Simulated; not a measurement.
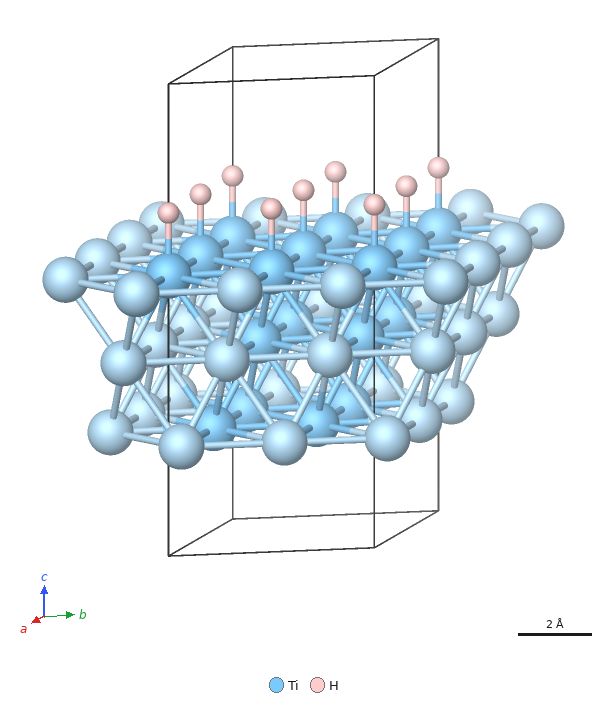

The input geometry (ball-and-stick view of the 2 × 2 repeat of the cell, with the vacuum cut short, seen slightly off an axis; neighbours outside the cell are drawn fainter). An atom can appear more than once, as a periodic image.

**Ti3H: single-point calculation**

The run: single-point calculation of Ti3H (slab, 4 atoms in the cell). Method and program: DFT, PBE, plane waves, PAW, PAW set soft_1, no spin polarisation.

The structure derives from an entry of the Crystallography Open Database.

Input file:
```yaml
crystal:
  lattice:
    - [2.9075446931, 0.0, 0.0]
    - [-1.4537723466, 2.5180075669, 0.0]
    - [0.0, 0.0, 19.9935258482]
  atoms:
    - { symbol: Ti, position: [0.6666666667, 0.3333333333, 0.2000647625] }
    - { symbol: Ti, position: [0.3333333333, 0.6666666667, 0.3124429306] }
    - { symbol: Ti, position: [0.0, 0.0, 0.4248138079] }
    - { symbol: H, position: [0.0, 0.0, 0.5128096679] }
kpoints:
  mp_grid: { grid: [7, 7, 1] }
hamiltonian:
  xc: pbe
  pseudopotentials: { kind: paw, paw: { folder: soft_1 } }
scf:
  occupations: { method: gaussian, width: 0.1 }
output:
  forces: true
  eigenvalues: true
efield:
  axis: 3
  dipole_correction: true
  ramp_width: 0.04
```

Run on 1 thread of Arm Neoverse V1, 24 GiB of memory available, shared host.

Command:
```bash
dft run input.yaml --threads 1 --pin off --max-ram 3072MiB --backend cpu --events-out ev --progress --plain --runs-dir out
```

Log:
```
Engine: dft, aarch64-unknown-linux-gnu
Pseudopotentials: kind: paw
Pseudopotential: Ti, paw, valence charge 12, recommended cutoff 420 eV (normal), [file]
Pseudopotential: H, paw, valence charge 1, recommended cutoff 420 eV (normal), [file]
Functional definition: PBE
  parameter kappa = 0.804
  parameter beta = 0.06672455060314922
  exchange = pbe_x(kappa = kappa, mu = beta*pi^2/3)
  correlation = pbe_c(beta = beta)
Crystal: 4 atoms, lattice volume = 146.377 Å³
Basis set: ecut = 420 eV, 2839 PW (Γ), exchange–correlation on 40×40×270 points (8 copies of the dense FFT grid, shifted against one another)
Bands: 23, of which v1, the nominal top of the filled ones, is band 19 counted from 1 (18 counted from 0)
Symmetry: 6 space group operations
Space group: P3m1 (ITA 156), of the structure as read, at distance tolerance 5.3e-5 Å
k-points: 8 of 49 (time reversal used)
Non-local potential: Ti, projectors of the file, l = 0: 3, l = 1: 2, l = 2: 3, l = 3: 1
Non-local potential: H, projectors of the file, l = 0: 2, l = 1: 1
PAW form: soft (Blöchl's): semilocal exchange-correlation on the pseudo side does not see the compensation charge
PAW one-centre angular grid: Ti, 590 points (default); XC on 64 Gauss nodes
PAW one-centre angular grid: H, 110 points (default); XC on 64 Gauss nodes
Initial density: superposition of atomic densities (neutral atoms: chi_scale 0, normalization atom)
Initial wavefunctions: pseudopotential atomic-orbital guess
Functional: x = pbe(κ = 0.804, μ = 0.2195149727645171), c = pbe(β = 0.06672455060314922)
SCF iter   1: F=—  HF=-7514.886222 eV  |F-HF|=—  |Δ(HF+E_count)|=         —  Δρ=6.11e-2  dr2=3.56e1  ethr=3.10e-3  p=-0.000 e·Å  D=-4.90e-7 V/Å  ΔV_dip=0.00 eV  dr2_dipole=6.35e0  V_vac-E_F(+/−)=8.19/8.19 eV  ⟨swp⟩=7.8  Hψ=926  notcnv=0
efield: sawtooth ramp at fractional position 0.8364 (placed from the atoms, in the widest stretch of the axis that holds none; the zero of the levels goes with the place), width 0.0400; the density the first Hamiltonian is built on has a dipole p = -0.000 e·Å; the dipole correction subtracts the counter field D = -4.90e-7 V/Å, which shifts the + side's vacuum level by +0.00 eV against the − side's; the planar-averaged density in the ramp window peaks in size at 2.1e-6 e/Å³
preconditioner: auto → LDOS  [insulator: Δε(μ)=0.192 eV  Ē_g=2.826 eV  σ=0.100 eV  W_gap=0.65  n_scr=12 (ndim 8)  ℏωp=11.1 eV  f_vac=0.515  D(μ)=2.64/eV (n_scr^D=10)  ε∞_Penn≈16.3  β→1.0]
SCF iter   2: F=—  HF=-7522.728328 eV  |F-HF|=—  |Δ(HF+E_count)|=    7.84e0  Δρ=1.02e-1  dr2=3.44e2  ethr=3.10e-3  p=-0.431 e·Å  D=-5.33e-1 V/Å  ΔV_dip=10.65 eV  dr2_dipole=1.80e2  V_vac-E_F(+/−)=7.93/-2.72 eV  ⟨swp⟩=13.4  Hψ=1277  notcnv=0  defer=3  recentre
SCF iter   3: F=—  HF=-7513.173855 eV  |F-HF|=—  |Δ(HF+E_count)|=    9.55e0  Δρ=2.81e-2  dr2=1.15e1  ethr=3.10e-3  p=0.025 e·Å  D=3.15e-2 V/Å  ΔV_dip=-0.63 eV  dr2_dipole=3.03e0  V_vac-E_F(+/−)=7.87/8.49 eV  ⟨swp⟩=7.8  Hψ=898  notcnv=0  defer=1
SCF iter   4: F=—  HF=-7512.609889 eV  |F-HF|=—  |Δ(HF+E_count)|=   5.64e-1  Δρ=1.67e-2  dr2=4.17e0  ethr=3.10e-3  p=0.073 e·Å  D=9.01e-2 V/Å  ΔV_dip=-1.80 eV  dr2_dipole=8.38e-1  V_vac-E_F(+/−)=6.99/8.75 eV  ⟨swp⟩=4.5  Hψ=376  notcnv=0
SCF iter   5: F=—  HF=-7512.485834 eV  |F-HF|=—  |Δ(HF+E_count)|=   1.24e-1  Δρ=5.64e-3  dr2=1.16e-1  ethr=3.10e-3  p=0.021 e·Å  D=2.57e-2 V/Å  ΔV_dip=-0.51 eV  dr2_dipole=1.13e-2  V_vac-E_F(+/−)=6.46/6.96 eV  ⟨swp⟩=1.9  Hψ=243  notcnv=0
SCF iter   6: F=—  HF=-7512.479977 eV  |F-HF|=—  |Δ(HF+E_count)|=   5.86e-3  Δρ=6.82e-3  dr2=6.47e-1  ethr=3.14e-4  p=-0.006 e·Å  D=-7.98e-3 V/Å  ΔV_dip=0.16 eV  dr2_dipole=1.05e-1  V_vac-E_F(+/−)=6.59/6.42 eV  ⟨swp⟩=2.8  Hψ=280  notcnv=0  defer=1  recentre
SCF iter   7: F=—  HF=-7512.460982 eV  |F-HF|=—  |Δ(HF+E_count)|=   1.90e-2  Δρ=2.49e-3  dr2=1.13e-1  ethr=3.14e-4  p=-0.032 e·Å  D=-4.00e-2 V/Å  ΔV_dip=0.80 eV  dr2_dipole=1.34e-2  V_vac-E_F(+/−)=6.51/5.70 eV  ⟨swp⟩=2.0  Hψ=249  notcnv=0
SCF iter   8: F=—  HF=-7512.455847 eV  |F-HF|=—  |Δ(HF+E_count)|=   5.14e-3  Δρ=1.38e-3  dr2=3.00e-2  ethr=3.06e-4  p=-0.059 e·Å  D=-7.29e-2 V/Å  ΔV_dip=1.46 eV  dr2_dipole=4.63e-3  V_vac-E_F(+/−)=6.50/5.04 eV  ⟨swp⟩=2.4  Hψ=235  notcnv=0  defer=1
SCF iter   9: F=—  HF=-7512.455352 eV  |F-HF|=—  |Δ(HF+E_count)|=   4.96e-4  Δρ=2.32e-4  dr2=2.46e-4  ethr=8.11e-5  p=-0.074 e·Å  D=-9.16e-2 V/Å  ΔV_dip=1.83 eV  dr2_dipole=9.19e-10  V_vac-E_F(+/−)=6.48/4.64 eV  ⟨swp⟩=1.8  Hψ=211  notcnv=0
SCF iter  10: F=—  HF=-7512.455395 eV  |F-HF|=—  |Δ(HF+E_count)|=   4.33e-5  Δρ=1.60e-4  dr2=1.76e-4  ethr=6.65e-7  p=-0.078 e·Å  D=-9.66e-2 V/Å  ΔV_dip=1.93 eV  dr2_dipole=3.80e-5  V_vac-E_F(+/−)=6.47/4.53 eV  ⟨swp⟩=3.1  Hψ=265  notcnv=0
SCF iter  11: F=—  HF=-7512.455405 eV  |F-HF|=—  |Δ(HF+E_count)|=   1.00e-5  Δρ=5.33e-5  dr2=9.25e-6  ethr=4.75e-7  p=-0.078 e·Å  D=-9.67e-2 V/Å  ΔV_dip=1.93 eV  dr2_dipole=6.88e-7  V_vac-E_F(+/−)=6.47/4.53 eV  ⟨swp⟩=1.2  Hψ=186  notcnv=0
SCF iter  12: F=—  HF=-7512.455457 eV  |F-HF|=—  |Δ(HF+E_count)|=   5.20e-5  Δρ=3.25e-5  dr2=2.21e-6  ethr=2.50e-8  p=-0.078 e·Å  D=-9.66e-2 V/Å  ΔV_dip=1.93 eV  dr2_dipole=3.74e-9  V_vac-E_F(+/−)=6.47/4.54 eV  ⟨swp⟩=2.8  Hψ=320  notcnv=0
SCF iter  13: F=—  HF=-7512.455457 eV  |F-HF|=—  |Δ(HF+E_count)|=   3.87e-7  Δρ=9.05e-6  dr2=1.48e-7  ethr=5.96e-9  p=-0.078 e·Å  D=-9.65e-2 V/Å  ΔV_dip=1.93 eV  dr2_dipole=7.22e-9  V_vac-E_F(+/−)=6.47/4.54 eV  ⟨swp⟩=2.9  Hψ=348  notcnv=0
SCF iter  14: F=-7512.455458 eV  HF=-7512.455457 eV  |F-HF|=2.68e-8  |Δ(HF+E_count)|=   1.89e-7  Δρ=3.48e-6  dr2=1.54e-8  ethr=2.70e-10  p=-0.078 e·Å  D=-9.65e-2 V/Å  ΔV_dip=1.93 eV  dr2_dipole=1.17e-10  V_vac-E_F(+/−)=6.47/4.54 eV  ⟨swp⟩=12.4  Hψ=1117  notcnv=0
SCF 1 converged in 14 iterations: F = -7512.455458 eV  dr2 = 1.54e-8
  greatest PAW one-centre occupation: 0.999 electrons in one spin orbital (limit 2), on the Ti atom at site 2 (counted from 0), in its partial waves of l = 0
```

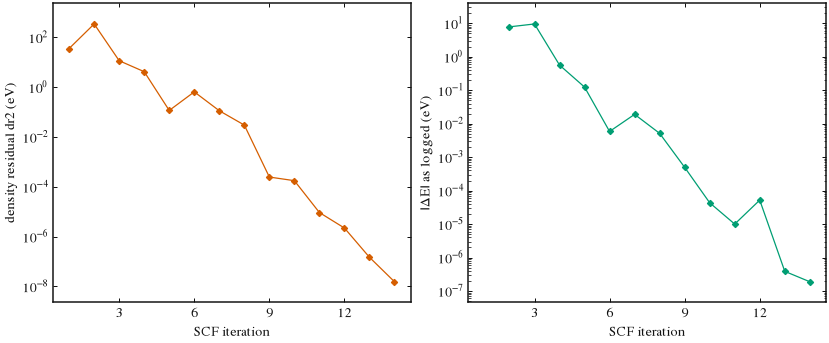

Convergence of the self-consistent field: density residual dr2 and size of the energy change against the SCF iteration. The residual falls unevenly and jumps up by a factor of two or more 2 times on the way down.

```
SCF converged after 14 iterations
Free energy (F): -7512.455458 eV
Harris-Foulkes:  -7512.455457 eV  (|F-HF|=2.68e-8)
Internal energy: -7512.424424 eV  (E = F + TS)
E sigma→0 (E₀):  -7512.439941 eV
Entropy (-TS):   -0.031034 eV (-7.758 meV/atom)
Fermi energy:    1.367805 eV
Dipole field:    D = -0.096545 V/Å  (p = -0.078098 e·Å, saw-weighted, corrected)
Work function:   Φ+ = 6.4674 eV   Φ− = 4.5371 eV
Levels:          The Fermi level and band energies are counted from a zero that moves with the ramp; work functions are not
--- Per-component energies (eV) ---
  E_band       = -904.147903
  E_kinetic    = 857.847977
  E_local      = -27189.996094  (includes V_loc(G=0)·N_el)
  E_nonlocal   = 183.240483
  E_hartree    = 13108.736497
  E_xc         = -355.907843
  E_vxc        = -445.841842  (∫ρ·V_xc dr)
  E_paw        = -3128.016692  (= ΣΔE_a)
  E_vpaw       = -524.128959  (= ΣTr[D̂ρ^β])
  E_aug_tail   = -0.001095  (compensation charges beyond the density's cutoff)
  E_efield     = 0.003770  (sawtooth field / dipole correction)
  E_vefield    = -2.747950  (∫n·V_field dr)
  E_ewald      = 9011.668574
  E_smearing   = -0.031034  (= −TS)
  E_closure    = -0.000000  (closes the sum)
  Σ components = -7512.455458   (vs F -7512.455458, Δ=0.00e0)
--- Forces (eV/Å), atoms counted from 1 ---
  atom   1  Ti     0.00000000     0.00000000     0.17920713
  atom   2  Ti    -0.00000000    -0.00000000    -0.85100757
  atom   3  Ti     0.00000000    -0.00000000     0.63721304
  atom   4  H      0.00000000     0.00000000     0.03457807
  max |Σ_I F_I| component: 9.33e-6 eV/Å
--- Band table (eV; the first three rows and the last of 8) ---
  k-point 0: bands = ["-55.4492", "-55.4022", "-55.1846", "-31.9329", "-31.6953", "-31.4603", "-31.4603", "-31.3688", "-31.3688", "-31.2872", "-31.1695", "-31.1695", "-4.4106", "-3.1511", "-1.8617", "-1.2640", "1.3213", "2.0144", "2.0144", "2.0735", "2.1923", "2.2000", "2.2000"]
  k-point 1: bands = ["-55.4319", "-55.3860", "-55.1722", "-31.8992", "-31.6970", "-31.5628", "-31.4843", "-31.4747", "-31.3929", "-31.2798", "-31.2527", "-31.1889", "-3.8655", "-2.6653", "-1.4381", "-0.8976", "1.1670", "1.3500", "1.7354", "1.8553", "2.0892", "2.3255", "2.4348"]
  k-point 2: bands = ["-55.3931", "-55.3487", "-55.1444", "-31.8631", "-31.7640", "-31.7245", "-31.6645", "-31.5380", "-31.4464", "-31.4046", "-31.2999", "-31.2325", "-2.5195", "-1.5981", "-0.7360", "-0.1550", "0.4018", "0.8598", "1.3404", "1.6130", "1.9690", "2.4139", "2.5781"]
  k-point 7: bands = ["-55.3496", "-55.3057", "-55.1134", "-31.9090", "-31.8186", "-31.7691", "-31.7433", "-31.6831", "-31.6321", "-31.4372", "-31.3951", "-31.3388", "-0.5528", "-0.2889", "-0.2226", "0.1704", "0.5751", "0.9991", "1.3153", "1.5240", "1.6061", "1.8380", "1.9547"]
```

Key numbers:

```tsv
quantity	value
outcome	converged
electrons treated	37
free energy	−7512.4555 eV
Fermi energy	1.368 eV
gap on the k-point mesh	none (metallic)
largest force (length of the vector)	0.851 eV/Å
wall time	5.5 s
peak memory	0.3 GiB
```

Remarks:

Settings chosen away from the usual ones: kpoints.mp_grid.grid set to [7, 7, 1] (from [9, 9, 1]); basis.ecutwfc removed. These settings are looser than, or depart from, a standard set-up, so the numbers are not reference values for this system.
